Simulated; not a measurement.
**CH4AlFO: geometry relaxation (part 1 of 2)**

The run: geometry relaxation of CH4AlFO. Method and program: RKS PBE0-D4/def2-TZVP.

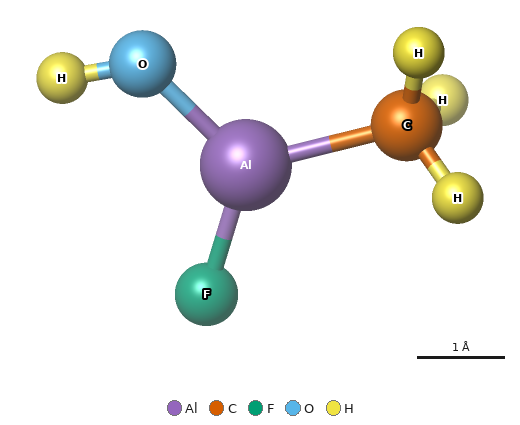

**Figure 1.** The starting structure (ball-and-stick view, seen at a tilt). Sticks mark near contacts. Bond lengths as drawn: Al–C 1.93 Å, Al–F 1.66 Å, Al–O 1.69 Å, C–H 1.09 Å and H–O 0.96 Å.

**Input file**
```yaml
crystal:
  periodic: [false, false, false]
  atoms:
    - {symbol: Al, position_ang: [-0.303896, -0.428142, -0.404164]}
    - {symbol: C, position_ang: [0.430686, -0.457660, 1.380672]}
    - {symbol: F, position_ang: [-1.942301, -0.486100, -0.646532]}
    - {symbol: O, position_ang: [0.713829, -0.525909, -1.753275]}
    - {symbol: H, position_ang: [1.447607, -0.058262, 1.397007]}
    - {symbol: H, position_ang: [-0.180429, 0.122175, 2.076713]}
    - {symbol: H, position_ang: [0.476278, -1.480422, 1.766608]}
    - {symbol: H, position_ang: [0.395890, -0.580051, -2.652648]}
basis:
  gaussian: {orbitals: def2-TZVP}
hamiltonian: {xc: pbe0, dispersion: d4}
relax: {f_tol: 0.005, max_steps: 200}
```

Machine: 4 threads of Arm Neoverse V2, 23 GiB of memory available, shared host.

Run as:
```bash
dft run in.yaml --threads 4 --pin off --events-out ev --progress --plain --max-ram 9574MiB
```

**What the program printed**
```
Functional definition: PBE0
  name "PBE0"
  cite "Adamo & Barone, J. Chem. Phys. 110, 6158 (1999) doi:10.1063/1.478522"
  cite "Perdew, Burke & Ernzerhof, Phys. Rev. Lett. 77, 3865 (1996) doi:10.1103/PhysRevLett.77.3865"
  parent pbe
  parameter a = 0.25
  parameter kappa = 0.804
  parameter beta = 0.06672455060314922
  exchange = (1 - a)*pbe_x(kappa = kappa, mu = beta*pi^2/3) + a*exact_x
  correlation = pbe_c(beta = beta)
942 factors; their error is unknown
mean field evaluation 1: about -12448.9259 eV, gradient 8.1e1 eV
mean field evaluation 2: about -12434.8625 eV, gradient 1.2e2 eV
mean field evaluation 4: about -12460.5306 eV, gradient 5.3e0 eV
mean field evaluation 8: about -12460.6097 eV, gradient 2.7e-1 eV
mean field -12460.60974750 eV, -457.9189621159 hartree, gradient 6.9e-5 eV, S^2 0.000000; 0 other end points of the search recorded, 0 dependent functions left out
the calculation of the forces begins
reference -12460.60977833 eV, -457.9189632491 hartree; 20, 20 occupied and 134, 134 virtual orbitals, 942 factors
relax step   1: F+E_penalty+E_count = -12460.70471036 eV  Δ(F+E_penalty+E_count) = +0.000e0 eV  max|allowed force component| = 3.287e-1 eV/Å  Δτ_max = 0.0000 Å  (26 SCF iters, accepted)
these checks for a lower state are left out or cut short: starts, cluster_reference, orbital_swaps, neighbouring_geometries, increment
942 factors; their error is unknown
mean field evaluation 16: about -12460.4836 eV, gradient 6.4e0 eV
mean field -12460.60865219 eV, -457.9189218640 hartree, gradient 1.9e-5 eV, S^2 0.000000; 0 other end points of the search recorded, 0 dependent functions left out
[... from here on the field's lines of each further geometry are left out, up to the last ...]
relax step   2: F+E_penalty+E_count = -12460.70350588 eV  Δ(F+E_penalty+E_count) = +1.204e-3 eV  max|allowed force component| = 3.365e-1 eV/Å  Δτ_max = 0.1094 Å  (28 SCF iters, rejected (line search))
relax step   3: F+E_penalty+E_count = -12460.71317022 eV  Δ(F+E_penalty+E_count) = -8.460e-3 eV  max|allowed force component| = 1.418e-1 eV/Å  Δτ_max = 0.0532 Å  (29 SCF iters, accepted)
relax step   4: F+E_penalty+E_count = -12460.71342859 eV  Δ(F+E_penalty+E_count) = -2.584e-4 eV  max|allowed force component| = 1.101e-1 eV/Å  Δτ_max = 0.0018 Å  (23 SCF iters, accepted)
relax step   5: F+E_penalty+E_count = -12460.71381821 eV  Δ(F+E_penalty+E_count) = -3.896e-4 eV  max|allowed force component| = 9.946e-3 eV/Å  Δτ_max = 0.0068 Å  (32 SCF iters, accepted)
relax step   6: F+E_penalty+E_count = -12460.71395923 eV  Δ(F+E_penalty+E_count) = -1.410e-4 eV  max|allowed force component| = 4.656e-3 eV/Å  Δτ_max = 0.0183 Å  (31 SCF iters, accepted)
relax step   7: F+E_penalty+E_count = -12460.71294465 eV  Δ(F+E_penalty+E_count) = +1.015e-3 eV  max|allowed force component| = 1.679e-1 eV/Å  Δτ_max = 0.1059 Å  (30 SCF iters, rejected (line search))
relax step   8: F+E_penalty+E_count = -12460.71410758 eV  Δ(F+E_penalty+E_count) = -1.484e-4 eV  max|allowed force component| = 3.979e-2 eV/Å  Δτ_max = 0.0308 Å  (31 SCF iters, accepted)
relax step   9: F+E_penalty+E_count = -12460.71400679 eV  Δ(F+E_penalty+E_count) = +1.008e-4 eV  max|allowed force component| = 1.110e-1 eV/Å  Δτ_max = 0.0976 Å  (30 SCF iters, rejected (line search))
relax step  10: F+E_penalty+E_count = -12460.71447390 eV  Δ(F+E_penalty+E_count) = -3.663e-4 eV  max|allowed force component| = 1.558e-2 eV/Å  Δτ_max = 0.0484 Å  (30 SCF iters, accepted)
relax step  11: F+E_penalty+E_count = -12460.71417791 eV  Δ(F+E_penalty+E_count) = +2.960e-4 eV  max|allowed force component| = 6.754e-2 eV/Å  Δτ_max = 0.0485 Å  (30 SCF iters, rejected (line search))
relax step  12: F+E_penalty+E_count = -12460.71460315 eV  Δ(F+E_penalty+E_count) = -1.292e-4 eV  max|allowed force component| = 2.240e-2 eV/Å  Δτ_max = 0.0237 Å  (30 SCF iters, accepted)
relax step  13: F+E_penalty+E_count = -12460.71471609 eV  Δ(F+E_penalty+E_count) = -1.129e-4 eV  max|allowed force component| = 2.855e-2 eV/Å  Δτ_max = 0.0242 Å  (30 SCF iters, accepted)
relax step  14: F+E_penalty+E_count = -12460.71478714 eV  Δ(F+E_penalty+E_count) = -7.105e-5 eV  max|allowed force component| = 4.361e-2 eV/Å  Δτ_max = 0.0252 Å  (31 SCF iters, accepted)
relax step  15: F+E_penalty+E_count = -12460.71485047 eV  Δ(F+E_penalty+E_count) = -6.333e-5 eV  max|allowed force component| = 3.800e-2 eV/Å  Δτ_max = 0.0071 Å  (32 SCF iters, accepted)
relax step  16: F+E_penalty+E_count = -12460.71501901 eV  Δ(F+E_penalty+E_count) = -1.685e-4 eV  max|allowed force component| = 1.682e-2 eV/Å  Δτ_max = 0.0284 Å  (30 SCF iters, accepted)
relax step  17: F+E_penalty+E_count = -12460.71507198 eV  Δ(F+E_penalty+E_count) = -5.298e-5 eV  max|allowed force component| = 2.591e-2 eV/Å  Δτ_max = 0.0441 Å  (30 SCF iters, accepted)
relax step  18: F+E_penalty+E_count = -12460.71512385 eV  Δ(F+E_penalty+E_count) = -5.187e-5 eV  max|allowed force component| = 2.108e-2 eV/Å  Δτ_max = 0.0068 Å  (32 SCF iters, accepted)
relax step  19: F+E_penalty+E_count = -12460.71514228 eV  Δ(F+E_penalty+E_count) = -1.843e-5 eV  max|allowed force component| = 1.116e-2 eV/Å  Δτ_max = 0.0011 Å  (22 SCF iters, accepted)
relax step  20: F+E_penalty+E_count = -12460.71515527 eV  Δ(F+E_penalty+E_count) = -1.299e-5 eV  max|allowed force component| = 1.251e-3 eV/Å  Δτ_max = 0.0032 Å  (33 SCF iters, accepted)
relax step  21: F+E_penalty+E_count = -12460.71516885 eV  Δ(F+E_penalty+E_count) = -1.358e-5 eV  max|allowed force component| = 3.520e-3 eV/Å  Δτ_max = 0.0139 Å  (31 SCF iters, accepted)
relax step  22: F+E_penalty+E_count = -12460.71517446 eV  Δ(F+E_penalty+E_count) = -5.611e-6 eV  max|allowed force component| = 6.912e-3 eV/Å  Δτ_max = 0.0148 Å  (31 SCF iters, accepted)
the calculation of the forces begins
reference -12460.62024154 eV, -457.9193477648 hartree; 20, 20 occupied and 134, 134 virtual orbitals, 942 factors
relax step  23: F+E_penalty+E_count = -12460.71517685 eV  Δ(F+E_penalty+E_count) = -2.389e-6 eV  max|allowed force component| = 3.987e-3 eV/Å  Δτ_max = 0.0008 Å  (22 SCF iters, accepted)
```

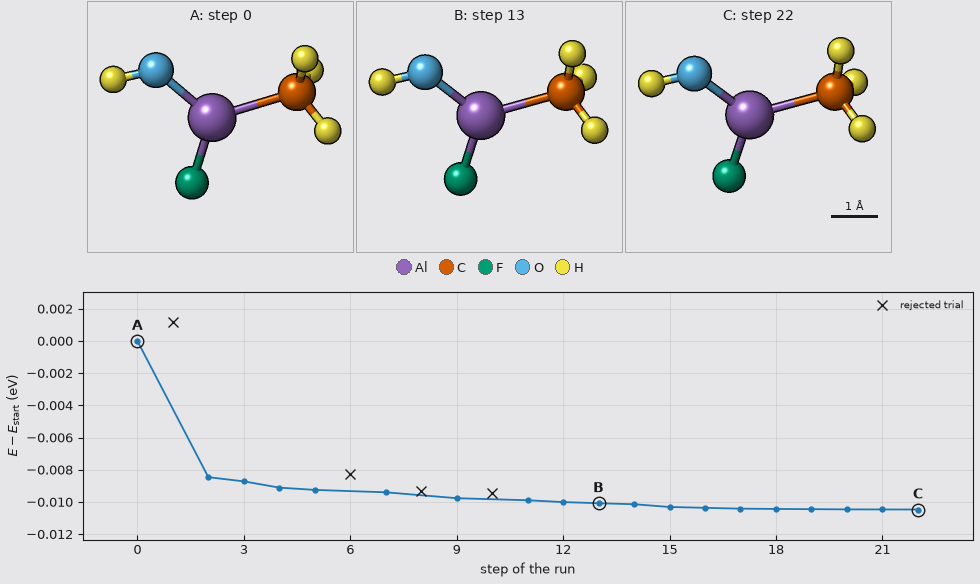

**Figure 2.** Frames of the relaxation (ball-and-stick view, seen at a tilt) above the curves, on which the letters mark them (the first geometry is step 0 here and step 1 in the log).

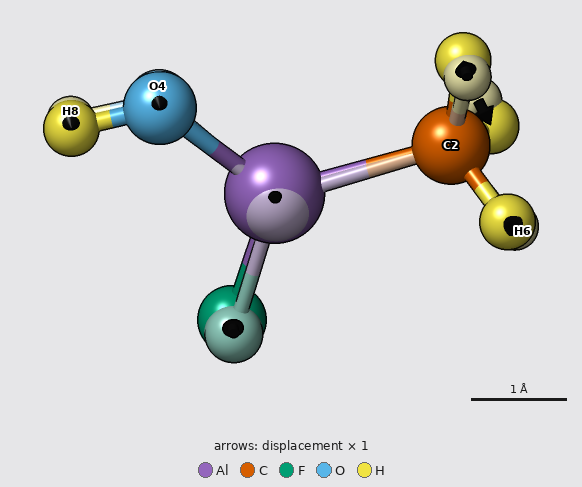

**Figure 3.** Start (faint) and end (solid) with the displacements as black arrows, at true length (ball-and-stick view, seen at a tilt). The two geometries are laid on each other by the best rigid fit. Over 22 geometry steps the energy falls by 0.010 eV. Largest force component: 0.33 eV/Å at the start, 0.004 eV/Å at the end. The line search rejected the trial steps at points 1, 6, 8, 10 (counted from 0) and went back. H7 moves most after the best rigid fit: 0.30 Å. By element the largest moves are H 0.30 Å, F 0.27 Å, O 0.15 Å, Al 0.11 Å, C 0.01 Å. (Atoms are counted from 1 in the order of the input.)

```
942 factors; their error is unknown
mean field -12460.62021039 eV, -457.9193466201 hartree, gradient 1.4e-5 eV, S^2 0.000000; 1 other end points of the search recorded, 0 dependent functions left out
the calculation of the forces begins
reference -12460.62024154 eV, -457.9193477648 hartree; 20, 20 occupied and 134, 134 virtual orbitals, 942 factors
Total energy: -12460.71520799 eV, -457.9228377177 hartree
Atom 0 at    -0.292617    -0.535926    -0.403469 Å, force    -0.003230    -0.000174    -0.001817 eV/Å
Atom 1 at     0.435750    -0.464732     1.381751 Å, force    -0.000224    -0.000179     0.002494 eV/Å
Atom 2 at    -1.914084    -0.756506    -0.642225 Å, force     0.003987     0.000419     0.000795 eV/Å
Atom 3 at     0.700646    -0.375999    -1.760166 Å, force     0.000212    -0.000049     0.001591 eV/Å
Atom 4 at     1.515525    -0.304823     1.366212 Å, force    -0.002423    -0.000423     0.000296 eV/Å
Atom 5 at    -0.022489     0.343005     1.959254 Å, force     0.001611    -0.002544    -0.001728 eV/Å
Atom 6 at     0.234783    -1.393539     1.923025 Å, force     0.000778     0.003018    -0.001487 eV/Å
Atom 7 at     0.380150    -0.405851    -2.660002 Å, force    -0.000711    -0.000069    -0.000143 eV/Å
Dipole moment:     0.127505     0.017349     0.008648 e Å
```

**Trajectory as extended XYZ (Å, eV, eV/Å), 23 frames, from step=1 to step=23**
```
8
Properties=species:S:1:pos:R:3:forces:R:3 step=1 energy=-12460.70471
Al   -0.3039   -0.4281   -0.4042   -0.0231  -0.3287  -0.0571
C     0.4307   -0.4577    1.3807    0.0173   0.1567   0.0262
F    -1.9423   -0.4861   -0.6465    0.1068   0.0984   0.0034
O     0.7138   -0.5259   -1.7533   -0.0667   0.0947   0.0839
H     1.4476   -0.0583    1.3970   -0.0113  -0.0056   0.0025
H    -0.1804    0.1222    2.0767    0.0123  -0.0101   0.0082
H     0.4763   -1.4804    1.7666   -0.0296  -0.0124  -0.0488
H     0.3959   -0.5801   -2.6526   -0.0057   0.0070  -0.0183
8
Properties=species:S:1:pos:R:3:forces:R:3 step=2 energy=-12460.70351 accepted=F
Al   -0.3012   -0.5374   -0.4010   -0.1231   0.3365  -0.1250
C     0.4318   -0.4639    1.3853   -0.0084  -0.0974  -0.0011
F    -1.9419   -0.4524   -0.6514    0.2231  -0.1073   0.0373
O     0.7126   -0.5351   -1.7583   -0.1154  -0.0740  -0.0012
H     1.4448   -0.0544    1.3841   -0.0138  -0.0324  -0.0346
H    -0.1848    0.1410    2.0556   -0.0175  -0.0347  -0.0553
H     0.4834   -1.4708    1.8116    0.0237   0.0253   0.0517
H     0.3929   -0.5213   -2.6614    0.0315  -0.0161   0.1281
8
Properties=species:S:1:pos:R:3:forces:R:3 step=3 energy=-12460.71317
Al   -0.3016   -0.4813   -0.4023   -0.0679  -0.0044  -0.0789
C     0.4316   -0.4604    1.3836    0.0013   0.0233   0.0027
F    -1.9416   -0.4685   -0.6496    0.1418  -0.0005   0.0192
O     0.7129   -0.5298   -1.7562   -0.0698   0.0081   0.0513
H     1.4463   -0.0558    1.3912   -0.0091  -0.0132  -0.0101
H    -0.1837    0.1303    2.0667   -0.0009  -0.0138  -0.0158
H     0.4804   -1.4759    1.7883   -0.0017   0.0014   0.0035
H     0.3934   -0.5529   -2.6572    0.0064  -0.0009   0.0281
8
Properties=species:S:1:pos:R:3:forces:R:3 step=4 energy=-12460.71343
Al   -0.3013   -0.4816   -0.4022   -0.0534  -0.0051  -0.0635
C     0.4316   -0.4606    1.3833    0.0012   0.0162   0.0013
F    -1.9401   -0.4695   -0.6494    0.1101  -0.0004   0.0149
O     0.7125   -0.5287   -1.7557   -0.0540   0.0071   0.0446
H     1.4466   -0.0571    1.3903   -0.0061  -0.0093  -0.0061
H    -0.1839    0.1310    2.0653   -0.0002  -0.0087  -0.0101
H     0.4794   -1.4756    1.7892   -0.0018   0.0012   0.0027
H     0.3928   -0.5524   -2.6564    0.0041  -0.0008   0.0163
8
Properties=species:S:1:pos:R:3:forces:R:3 step=5 energy=-12460.71382
Al   -0.3001   -0.4837   -0.4021   -0.0003  -0.0013  -0.0061
C     0.4316   -0.4610    1.3828    0.0010  -0.0053  -0.0016
F    -1.9353   -0.4742   -0.6486    0.0009  -0.0018   0.0004
O     0.7112   -0.5244   -1.7546   -0.0035   0.0022   0.0090
H     1.4482   -0.0624    1.3877    0.0019   0.0011   0.0035
H    -0.1833    0.1351    2.0605    0.0015   0.0047   0.0042
H     0.4746   -1.4744    1.7933   -0.0021   0.0007   0.0006
H     0.3908   -0.5495   -2.6545    0.0006  -0.0003  -0.0099
```
